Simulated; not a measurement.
# Magnetic state of GdAlNi4 from several starts

Does GdAlNi4 prefer parallel or opposed moments?

Calculated with an electronic-structure code; PBEsol with U = 6 eV on Gd f; plane-wave spin-polarised DFT, collinear, default PAW files, self-consistent single point.

**1. The starting structure**

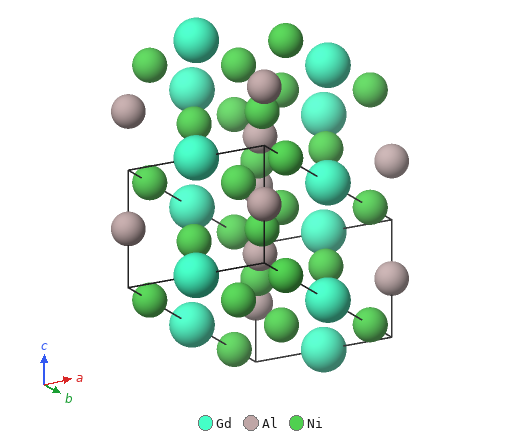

Start, viewed from a free direction; gadolinium teal, aluminium light grey, nickel green. 1×1×2 cells are drawn. This picture shows the conventional cell, with its axes. Some periodic images of atoms are drawn too.

**2. Order 1, typed as ferro +++++**

The first start has every moment pointing the same way.

The input, input.yaml:

```yaml
crystal:
  lattice:
    - [2.4986082965, -4.1950736075, 0.0]
    - [2.4986082965, 4.1950736075, 0.0]
    - [0.0, 0.0, 3.98583324]
  atoms:
    - { symbol: Gd, position: [0.5, 0.5, 0.0], spin: 7.0 }
    - { symbol: Al, position: [0.0, 0.0, 0.5] }
    - { symbol: Ni, position: [0.16831629, 0.83168371, 0.0], spin: 1.0 }
    - { symbol: Ni, position: [0.83168371, 0.16831629, 0.0], spin: 1.0 }
    - { symbol: Ni, position: [0.0, 0.5, 0.5], spin: 1.0 }
    - { symbol: Ni, position: [0.5, 0.0, 0.5], spin: 1.0 }
magnetization:
  spin_polarized: true
kpoints:
  mp_grid: { grid: [10, 10, 12] }
hamiltonian:
  xc: pbesol
  hubbard:
    sites: [{ species: Gd, l: f, u_eff: 6.0 }]
    projectors: ortho-atomic
scf:
  occupations: { method: fermi_dirac, width: 0.1 }
  lower_state_search: "off"
checkpoint:
  write: ground.run
  compress: false
  write_wavefunctions: false
  write_every: 100000
```

Run with:

```
dft run input.yaml --threads 4 --pin off --max-ram 8192MiB --backend cpu --events-out ev --progress --plain --runs-dir out
```

Numbers of over 12 decimals in the logs are rounded to 6 here.

Log:

```text
Engine: dft, aarch64-unknown-linux-gnu
Pseudopotentials: kind: paw
Pseudopotential: Gd, paw, valence charge 18, recommended cutoff 420 eV (normal), Gd.paw
Pseudopotential: Al, paw, valence charge 3, recommended cutoff 420 eV (normal), Al.paw
Pseudopotential: Ni, paw, valence charge 18, recommended cutoff 420 eV (normal), Ni.paw
Functional definition: PBEsol
  exchange = pbesol_x
  correlation = pbesol_c
Crystal: 6 atoms, lattice volume = 83.558 Å³
Basis set: ecut = 420 eV, 1667 PW (Γ)
Bands: 63, of which v1, the nominal top of the filled ones, is band 47 counted from 1 (46 counted from 0)
Symmetry: 8 space group operations
Space group: Cmmm (ITA 65), of the structure as read, at distance tolerance 4.4e-5 Å
Magnetic group: BNS 65.481 (UNI 579), of the structure as read, at distance tolerance 4.4e-5 Å
k-points: 217 of 1200
Non-local potential: Gd, projectors of the file, l = 0: 3, l = 1: 2, l = 2: 2, l = 3: 3
Non-local potential: Al, projectors of the file, l = 0: 2, l = 1: 2, l = 2: 1
Non-local potential: Ni, projectors of the file, l = 0: 3, l = 1: 2, l = 2: 3, l = 3: 1
PAW form: soft (Blöchl's): semilocal exchange-correlation on the pseudo side does not see the compensation charge
PAW frozen core: Gd, regenerated for the run's functional, and the local potential with it (the file was generated under x = pbe(κ = 0.804, μ = 0.219515), c = pbe(β = 0.066725))
PAW frozen core: Al, regenerated for the run's functional, and the local potential with it (the file was generated under x = pbe(κ = 0.804, μ = 0.219515), c = pbe(β = 0.066725))
PAW frozen core: Ni, regenerated for the run's functional, and the local potential with it (the file was generated under x = pbe(κ = 0.804, μ = 0.219515), c = pbe(β = 0.066725))
PAW one-centre angular grid: Gd, 590 points (default); XC on 64 Gauss nodes
PAW one-centre angular grid: Al, 110 points (default); XC on 64 Gauss nodes
PAW one-centre angular grid: Ni, 590 points (default); XC on 64 Gauss nodes
Initial density: superposition of atomic densities (chi_scale 0.1, normalization cell, long waves kept (reshape's long-wave potential 0.00 eV rms))
Starting moments: Σ|m| = 11 μB on 5 of 6 sites
Initial wavefunctions: pseudopotential atomic-orbital guess
Functional: x = pbesol(κ = 0.804, μ = 0.123457), c = pbesol(β = 0.046)
SCF iter   1: F=—  HF=-32972.184727 eV  |F-HF|=—  |Δ(HF+E_count)|=         —  Δρ=1.90e-1 (↑1.76e-1 ↓1.90e-1)  dr2=3.27e0  dr2_m=2.45e1  M=8.762 μB ∫|m|=8.834 μB  β_m=0.30  ethr=3.10e-3  ⟨swp⟩=5.8  Hψ=91625  notcnv=0  defer=67
preconditioner: auto → Kerker (q_TF=auto, 2.777 Å⁻¹)  [metal: Δε(μ)=0.003 eV  Ē_g=9.318 eV  σ=0.100 eV  W_gap=0.01  n_scr=26 (ndim 8)  ℏωp=31.2 eV  f_vac=0.000  D(μ)=5.05/eV (n_scr^D=46)]
spin=Collinear: Kerker preconditioning applied to the charge; magnetization (m = ρ↑ − ρ↓) channel mixes plain (no charge-response kernel on spin).
SCF iter   2: F=—  HF=-32973.584221 eV  |F-HF|=—  |Δ(HF+E_count)|=    1.40e0  Δρ=1.51e-1 (↑1.22e-1 ↓1.51e-1)  dr2=3.04e0  dr2_m=1.37e1  M=8.181 μB ∫|m|=8.279 μB  β_m=0.30  ethr=3.10e-3  ⟨swp⟩=2.5  Hψ=47989  notcnv=0  defer=2083
SCF iter   3: F=—  HF=-32974.395097 eV  |F-HF|=—  |Δ(HF+E_count)|=   8.11e-1  Δρ=1.06e-1 (↑8.98e-2 ↓1.06e-1)  dr2=1.13e0  dr2_m=7.18e0  M=8.007 μB ∫|m|=8.104 μB  β_m=0.30  ethr=3.10e-3  ⟨swp⟩=2.0  Hψ=33011  notcnv=0  defer=2178
SCF iter   4: F=—  HF=-32974.862743 eV  |F-HF|=—  |Δ(HF+E_count)|=   4.68e-1  Δρ=7.67e-2 (↑6.66e-2 ↓7.67e-2)  dr2=6.69e-1  dr2_m=3.85e0  M=7.828 μB ∫|m|=7.931 μB  β_m=0.30  ethr=1.21e-3  ⟨swp⟩=2.2  Hψ=32560  notcnv=0  defer=2153
SCF iter   5: F=—  HF=-32974.966720 eV  |F-HF|=—  |Δ(HF+E_count)|=   1.04e-1  Δρ=5.43e-2 (↑5.42e-2 ↓5.43e-2)  dr2=5.58e-2  dr2_m=2.24e0  M=7.707 μB ∫|m|=7.808 μB  β_m=0.30  ethr=7.19e-4  ⟨swp⟩=3.0  Hψ=47110  notcnv=0  defer=2147
SCF iter   6: F=—  HF=-32975.074627 eV  |F-HF|=—  |Δ(HF+E_count)|=   1.08e-1  Δρ=4.22e-2 (↑4.22e-2 ↓3.95e-2)  dr2=1.57e-2  dr2_m=1.27e0  M=7.604 μB ∫|m|=7.700 μB  β_m=0.30  ethr=6.00e-5  ⟨swp⟩=2.5  Hψ=42543  notcnv=0  defer=2137
SCF iter   7: F=—  HF=-32975.180925 eV  |F-HF|=—  |Δ(HF+E_count)|=   1.06e-1  Δρ=3.23e-2 (↑3.23e-2 ↓2.83e-2)  dr2=1.60e-2  dr2_m=7.01e-1  M=7.524 μB ∫|m|=7.612 μB  β_m=0.30  ethr=1.69e-5  ⟨swp⟩=2.5  Hψ=52466  notcnv=0  defer=2132
SCF iter   8: F=—  HF=-32975.224516 eV  |F-HF|=—  |Δ(HF+E_count)|=   4.36e-2  Δρ=2.45e-2 (↑2.45e-2 ↓2.15e-2)  dr2=8.02e-3  dr2_m=4.05e-1  M=7.448 μB ∫|m|=7.528 μB  β_m=0.30  ethr=1.69e-5  ⟨swp⟩=2.0  Hψ=34313  notcnv=0  defer=2125
SCF iter   9: F=—  HF=-32975.247056 eV  |F-HF|=—  |Δ(HF+E_count)|=   2.25e-2  Δρ=1.80e-2 (↑1.71e-2 ↓1.80e-2)  dr2=5.68e-4  dr2_m=2.35e-1  M=7.384 μB ∫|m|=7.458 μB  β_m=0.30  ethr=8.63e-6  ⟨swp⟩=2.5  Hψ=43442  notcnv=0  defer=2113
Mixer restart at iter 9: flushing history
spin-set hold released at iteration 9 (site moments contracting): the magnetisation degrees of freedom join the quasi-Newton model from the next iteration; the mixer history was flushed
[...]
SCF iter  12: F=—  HF=-32975.290510 eV  |F-HF|=—  |Δ(HF+E_count)|=   2.14e-3  Δρ=5.99e-3 (↑4.78e-3 ↓5.99e-3)  dr2=5.83e-2  dr2_m=5.24e-3  M=7.152 μB ∫|m|=7.362 μB  β_m=0.66  ethr=6.11e-7  ⟨swp⟩=3.0  Hψ=60240  notcnv=0  defer=2072
SCF iter  13: F=—  HF=-32975.289593 eV  |F-HF|=—  |Δ(HF+E_count)|=   9.17e-4  Δρ=3.92e-3 (↑9.07e-4 ↓3.92e-3)  dr2=1.20e-2  dr2_m=1.94e-3  M=7.138 μB ∫|m|=7.399 μB  β_m=0.58  ethr=6.11e-7  ⟨swp⟩=3.0  Hψ=56783  notcnv=0  defer=2069
SCF iter  14: F=—  HF=-32975.289145 eV  |F-HF|=—  |Δ(HF+E_count)|=   4.48e-4  Δρ=2.72e-3 (↑2.72e-3 ↓1.35e-3)  dr2=9.32e-3  dr2_m=5.24e-4  M=7.121 μB ∫|m|=7.442 μB  β_m=0.42  ethr=6.11e-7  ⟨swp⟩=2.7  Hψ=51316  notcnv=0  defer=2064
SCF iter  15: F=—  HF=-32975.288143 eV  |F-HF|=—  |Δ(HF+E_count)|=   1.00e-3  Δρ=1.18e-3 (↑1.18e-3 ↓5.38e-4)  dr2=1.63e-3  dr2_m=1.29e-4  M=7.113 μB ∫|m|=7.459 μB  β_m=0.71  ethr=6.11e-7  ⟨swp⟩=2.0  Hψ=44149  notcnv=0  defer=2058
SCF iter  16: F=—  HF=-32975.288011 eV  |F-HF|=—  |Δ(HF+E_count)|=   1.32e-4  Δρ=3.06e-4 (↑3.06e-4 ↓1.35e-4)  dr2=1.07e-4  dr2_m=1.12e-5  M=7.108 μB ∫|m|=7.475 μB  β_m=0.81  ethr=6.11e-7  ⟨swp⟩=2.0  Hψ=31625  notcnv=0  defer=2058
SCF iter  17: F=—  HF=-32975.288008 eV  |F-HF|=—  |Δ(HF+E_count)|=   2.40e-6  Δρ=8.30e-5 (↑6.61e-5 ↓8.30e-5)  dr2=1.14e-5  dr2_m=4.58e-7  M=7.107 μB ∫|m|=7.481 μB  β_m=0.91  ethr=1.15e-7  ⟨swp⟩=2.1  Hψ=36449  notcnv=0  defer=2058
SCF iter  18: F=—  HF=-32975.288007 eV  |F-HF|=—  |Δ(HF+E_count)|=   1.80e-6  Δρ=1.53e-5 (↑3.11e-6 ↓1.53e-5)  dr2=1.54e-7  dr2_m=4.59e-8  M=7.107 μB ∫|m|=7.482 μB  β_m=0.95  ethr=1.22e-8  ⟨swp⟩=1.6  Hψ=27914  notcnv=0  defer=2053
iter 19 met the thresholds in force, and the SCF goes on: an eigenvalue changes by 0.87 meV, over its tolerance of 0.50 meV (output.eigenvalues, Limitations)
SCF iter  19: F=-32975.288007 eV  HF=-32975.288007 eV  |F-HF|=4.76e-8  |Δ(HF+E_count)|=   1.40e-8  Δρ=5.25e-6 (↑5.25e-6 ↓5.18e-6)  dr2=4.95e-8  dr2_m=4.47e-9  M=7.107 μB ∫|m|=7.483 μB  β_m=0.98  ethr=1.08e-10  ⟨swp⟩=3.1  Hψ=69400  notcnv=0
SCF iter  20: F=-32975.288007 eV  HF=-32975.288007 eV  |F-HF|=3.24e-9  |Δ(HF+E_count)|=   4.86e-9  Δρ=2.02e-6 (↑2.02e-6 ↓6.38e-7)  dr2=3.31e-9  dr2_m=6.38e-10  M=7.107 μB ∫|m|=7.483 μB  ethr=5.32e-11  ⟨swp⟩=2.0  Hψ=65697  notcnv=0
SCF 1 converged in 20 iterations: F = -32975.288007 eV  dr2 = 3.31e-9
  greatest PAW one-centre occupation: 1.001 electrons in one spin orbital (limit 2), on the Ni atom at site 3 (counted from 0), in its partial waves of l = 1
SCF converged after 20 iterations
an eigenvalue changed by more than its tolerance at an iteration that met the thresholds in force, so the SCF went on 1 time: the last check found none over its tolerance
Magnetization: 7.1073 μB (50.0536 up, 42.9464 down)
Absolute magnetization: 7.4833 μB (∫|ρ↑−ρ↓|, with the PAW one-centre terms)
Spin contamination: 0.1606 ħ² per cell (⟨S²⟩ above its minimum at these occupations)
Per-site moments (μB) at R_I (Å): [(7.033001, 1.147936), (0.00259193, 1.007076), (-0.041647, 1.007549), (-0.041647, 1.007549), (-0.045282, 1.007076), (-0.045282, 1.007076)]
Free energy (F): -32975.288007 eV
Harris-Foulkes:  -32975.288007 eV  (|F-HF|=3.24e-9)
Internal energy: -32975.172013 eV  (E = F + TS)
E sigma→0 (E₀):  -32975.230010 eV
Entropy (-TS):   -0.115994 eV (-19.332 meV/atom)
Fermi energy:    15.644958 eV
--- Per-component energies (eV) ---
  E_band       = -1253.722153
  E_kinetic    = 1570.971673
  E_local      = -18560.071724  (includes V_loc(G=0)·N_el)
  E_nonlocal   = 2846.186274
  E_hartree    = 7922.166486
  E_xc         = -613.262968
  E_vxc        = -724.420162  (∫ρ·V_xc dr)
  E_hubbard    = 0.126831  (on-site DFT+U / exact-exchange correction)
  E_vhub       = -20.835650  (the Hubbard potential's part of the band-sum identity)
  E_paw        = -13183.979904  (= ΣΔE_a)
  E_vpaw       = -2209.882950  (= ΣTr[D̂ρ^β])
  E_aug_tail   = 0.001946  (compensation charges beyond the density's cutoff)
  E_ewald      = -12958.780092
  E_core_change = 1.469465  (= ΣΔE_core)
  E_smearing   = -0.115994  (= −TS)
  E_closure    = -0.000000  (closes the sum)
  Σ components = -32975.288007   (vs F -32975.288007, Δ=0.00e0)
Occupation matrices written to <dir>
```

Elapsed: 69 s, on 4 threads of Arm Neoverse V2, shared host; peak memory 1.9 GiB; 4.4 min of CPU time.

Site moment by atom:

```
atom  site moment (μB)
 Gd1              7.03
 Al2              0.00
 Ni3             -0.04
 Ni4             -0.04
 Ni5             -0.05
 Ni6             -0.05
```

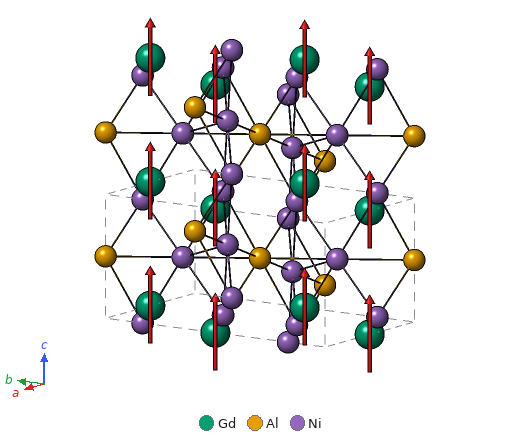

Site moment as arrows, the longest 7.03 μB. Up and down stand for the sign. Arrows give size and sign along the axis of quantisation, drawn up and down the page. 1×1×2 conventional cells are drawn. Some periodic images of atoms are drawn too.

The run ends ferromagnetic, with moments up to 7.03 μB; some typed moments fell under 0.15 μB.

**3. Start 2: ferri +−−++**

Now an order with opposed moments, at the same cutoff and smearing.

Changes to input.yaml since step 2:

```diff
@@ -8,4 +8,4 @@
     - { symbol: Al, position: [0.0, 0.0, 0.5] }
-    - { symbol: Ni, position: [0.16831629, 0.83168371, 0.0], spin: 1.0 }
-    - { symbol: Ni, position: [0.83168371, 0.16831629, 0.0], spin: 1.0 }
+    - { symbol: Ni, position: [0.16831629, 0.83168371, 0.0], spin: -1.0 }
+    - { symbol: Ni, position: [0.83168371, 0.16831629, 0.0], spin: -1.0 }
     - { symbol: Ni, position: [0.0, 0.5, 0.5], spin: 1.0 }
```

Log:

```text
[...]
Crystal: 6 atoms, lattice volume = 83.558 Å³
Basis set: ecut = 420 eV, 1667 PW (Γ)
Bands: 63, of which v1, the nominal top of the filled ones, is band 47 counted from 1 (46 counted from 0)
Symmetry: 8 space group operations
[...]
k-points: 217 of 1200
[...]
Starting moments: Σ|m| = 11 μB on 5 of 6 sites
[...]
SCF iter   1: F=—  HF=-32972.364945 eV  |F-HF|=—  |Δ(HF+E_count)|=         —  Δρ=1.91e-1 (↑1.72e-1 ↓1.91e-1)  dr2=3.18e0  dr2_m=2.41e1  M=7.675 μB ∫|m|=9.085 μB  β_m=0.30  ethr=3.10e-3  ⟨swp⟩=5.7  Hψ=91524  notcnv=0  defer=98
[...]
SCF iter  22: F=-32975.288007 eV  HF=-32975.288007 eV  |F-HF|=1.54e-8  |Δ(HF+E_count)|=   4.52e-7  Δρ=3.02e-6 (↑3.02e-6 ↓2.12e-6)  dr2=1.71e-8  dr2_m=1.66e-10  M=7.107 μB ∫|m|=7.483 μB  ethr=3.66e-11  ⟨swp⟩=1.3  Hψ=79559  notcnv=0
SCF 1 converged in 22 iterations: F = -32975.288007 eV  dr2 = 1.71e-8
[...]
SCF converged after 22 iterations
[...]
Magnetization: 7.1073 μB (50.0537 up, 42.9463 down)
Absolute magnetization: 7.4832 μB (∫|ρ↑−ρ↓|, with the PAW one-centre terms)
[...]
Per-site moments (μB) at R_I (Å): [(7.032998, 1.147936), (0.00258994, 1.007076), (-0.041631, 1.007549), (-0.041631, 1.007549), (-0.045271, 1.007076), (-0.045271, 1.007076)]
Free energy (F): -32975.288007 eV
[...]
Internal energy: -32975.172011 eV  (E = F + TS)
E sigma→0 (E₀):  -32975.230009 eV
Entropy (-TS):   -0.115996 eV (-19.333 meV/atom)
Fermi energy:    15.644982 eV
[...]
Occupation matrices written to <dir>
```

The job ended after 83 s (4 threads; peak memory 2 GiB; 5.2 min of CPU time).

Site moment by atom:

```
atom  site moment (μB)
 Gd1              7.03
 Al2              0.00
 Ni3             -0.04
 Ni4             -0.04
 Ni5             -0.05
 Ni6             -0.05
```

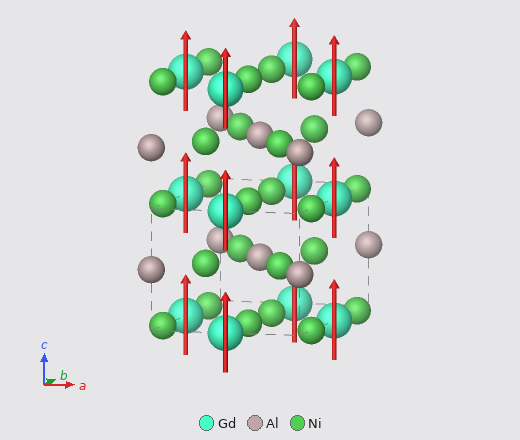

Site moment as arrows, the longest 7.03 μB. Up and down stand for the sign. Arrows give size and sign along the axis of quantisation, drawn up and down the page. 1×1×2 conventional cells are drawn. Some periodic images of atoms are drawn too.

The run ends ferromagnetic, with moments up to 7.03 μB; some typed moments fell under 0.15 μB.

**4. Run 3 (antiferro q=(0,1/2,0) +−+−−++−+−)**

Wavevectors q are in fractions of the reciprocal vectors of the first cell as typed.

The cell is doubled to 12 atoms to hold this order.

input.yaml, the sections that differ from step 3:

```yaml
crystal:
  lattice:
    - [2.4986082965, -4.1950736075, 0.0]
    - [4.997216593, 8.390147215, 0.0]
    - [0.0, 0.0, 3.98583324]
  atoms:
    - { symbol: Gd, position: [0.5, 0.25, 0.0], spin: 7.0 }
    - { symbol: Gd, position: [0.5, 0.75, 0.0], spin: -7.0 }
    - { symbol: Al, position: [0.0, 0.0, 0.5] }
    - { symbol: Al, position: [0.0, 0.5, 0.5] }
    - { symbol: Ni, position: [0.16831629, 0.415841855, 0.0], spin: 1.0 }
    - { symbol: Ni, position: [0.16831629, 0.915841855, 0.0], spin: -1.0 }
    - { symbol: Ni, position: [0.83168371, 0.084158145, 0.0], spin: -1.0 }
    - { symbol: Ni, position: [0.83168371, 0.584158145, 0.0], spin: 1.0 }
    - { symbol: Ni, position: [0.0, 0.25, 0.5], spin: 1.0 }
    - { symbol: Ni, position: [0.0, 0.75, 0.5], spin: -1.0 }
    - { symbol: Ni, position: [0.5, 0.0, 0.5], spin: 1.0 }
    - { symbol: Ni, position: [0.5, 0.5, 0.5], spin: -1.0 }
kpoints:
  mp_grid: { grid: [10, 5, 12] }
# magnetization, hamiltonian, scf, checkpoint: as in step 3
```

Log:

```text
[...]
Crystal: 12 atoms, lattice volume = 167.116 Å³
Basis set: ecut = 420 eV, 3303 PW (Γ)
Bands: 125, of which v1, the nominal top of the filled ones, is band 93 counted from 1 (92 counted from 0)
Symmetry: 2 space group operations
[...]
k-points: 182 of 600 (time reversal used)
[...]
Starting moments: Σ|m| = 22 μB on 10 of 12 sites
[...]
Free energy (F): -65950.567168 eV
[...]
Internal energy: -65950.333205 eV  (E = F + TS)
E sigma→0 (E₀):  -65950.450186 eV
Entropy (-TS):   -0.233963 eV (-19.497 meV/atom)
Fermi energy:    15.644659 eV
[...]
Occupation matrices written to <dir>
[key lines of the parts left out:]
SCF converged after 25 iterations
Magnetization: 0.0000 μB (93.0000 up, 93.0000 down)
```

It took 4.7 min on 4 threads; peak memory 5 GiB; 18 min of CPU time.

Site moment by atom:

```
atom  site moment (μB)
 Gd1              7.02
 Gd2             -7.02
 Al3              0.00
 Al4              0.00
 Ni5             -0.01
 Ni6              0.01
 Ni7             -0.01
 Ni8              0.01
 Ni9             -0.03
Ni10              0.03
Ni11              0.00
Ni12              0.00
```

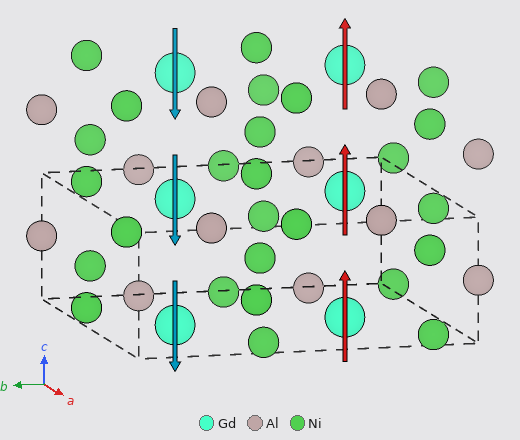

Site moment as arrows, the longest 7.02 μB. Up and down stand for the sign. Arrows give size and sign along the axis of quantisation, drawn up and down the page. The two directions have two colours. 1×1×2 cells are drawn. Some periodic images of atoms are drawn too.

The run ends antiferromagnetic, with moments up to 7.02 μB; some typed moments fell under 0.15 μB, 0.737 meV an atom above the first run in free energy.

**5. Run 4 (antiferro q=(0,1/2,1/2) +−+−−++−+−)**

The cell is doubled to 12 atoms to hold this order.

This run holds the same structure in another cell (c 3.986 → 6.303 Å, α 90.0 → 39.2°, β 90.0 → 111.7°).

input.yaml, the sections that differ from step 4:

```yaml
crystal:
  lattice:
    - [2.4986082965, -4.1950736075, 0.0]
    - [4.997216593, 8.390147215, 0.0]
    - [2.4986082965, 4.1950736075, 3.98583324]
  atoms:
    - { symbol: Gd, position: [0.5, 0.25, 0.0], spin: 7.0 }
    - { symbol: Gd, position: [0.5, 0.75, 0.0], spin: -7.0 }
    - { symbol: Al, position: [0.0, 0.75, 0.5] }
    - { symbol: Al, position: [0.0, 0.25, 0.5] }
    - { symbol: Ni, position: [0.16831629, 0.415841855, 0.0], spin: 1.0 }
    - { symbol: Ni, position: [0.16831629, 0.915841855, 0.0], spin: -1.0 }
    - { symbol: Ni, position: [0.83168371, 0.084158145, 0.0], spin: -1.0 }
    - { symbol: Ni, position: [0.83168371, 0.584158145, 0.0], spin: 1.0 }
    - { symbol: Ni, position: [0.0, 0.0, 0.5], spin: 1.0 }
    - { symbol: Ni, position: [0.0, 0.5, 0.5], spin: -1.0 }
    - { symbol: Ni, position: [0.5, 0.75, 0.5], spin: 1.0 }
    - { symbol: Ni, position: [0.5, 0.25, 0.5], spin: -1.0 }
kpoints:
  mp_grid: { grid: [10, 8, 11] }
# magnetization, hamiltonian, scf, checkpoint: as in step 4
```

Log:

```text
Engine: dft, aarch64-unknown-linux-gnu
Pseudopotentials: kind: paw
Pseudopotential: Gd, paw, valence charge 18, recommended cutoff 420 eV (normal), Gd.paw
Pseudopotential: Al, paw, valence charge 3, recommended cutoff 420 eV (normal), Al.paw
Pseudopotential: Ni, paw, valence charge 18, recommended cutoff 420 eV (normal), Ni.paw
Functional definition: PBEsol
  exchange = pbesol_x
  correlation = pbesol_c
Error: memory limit exceeded: the `cold-start seed` phase needs 8.56 GiB against the run's memory maximum of 8.00 GiB; largest carriers: wavefunctions 5.38 GiB, hubbard atomic tables 2.62 GiB, unmodelled-tail allowance 0.36 GiB, plane-wave basis 0.09 GiB, ion tables 0.09 GiB; a later phase of this entry needs more than this one; wavefunction blocks cannot be spilled: the DFT+U terms tabulate every k-point at once
with nothing else changed it takes a maximum of at least 8.56 GiB, with nothing to spare, and 9.42 GiB leaves up to a tenth: --max-ram 9.42GiB where that set the maximum, else more of the term that did, and with no share typed, where 9.42 GiB is over 0.88 of the host's memory or its container's limit, a share of 0.88 or more that holds the maximum too (--max-ram-frac F), where one does; The budget is ten elevenths of [...]
```

Wall time 14 s (4 threads); peak memory 3 GiB.

The input was rejected at the start.

The program's message: “Error: memory limit exceeded: the `cold-start seed` phase needs 8.56 GiB against the run's memory maximum of 8.00 GiB; largest carriers: wavefunctions 5.38 GiB, hubbard atomic tables 2.62 GiB, unmodel …”

The program's reason: memory limit exceeded: the `cold-start seed` phase needs 8.56 GiB against the run's memory maximum of 8.00 GiB.

[end of part 1 of 2]

[Logs and program files are shortened in this print: banners, set-up blocks, solver, clock and traceback lines can be left out without a mark of their own.]

[Logs are printed without paths, hosts, clocks, repeated set-up lines and the standing remarks that a program may print on its own settings, such as how far it seeks lower states.]

[Hosts, paths, dates, database ids (printed as entryN), source tags and the programs' standing remarks are cut or masked in the printed files.]

[Where a cell is said to come from a database of computed structures, the database is the Materials Project.]
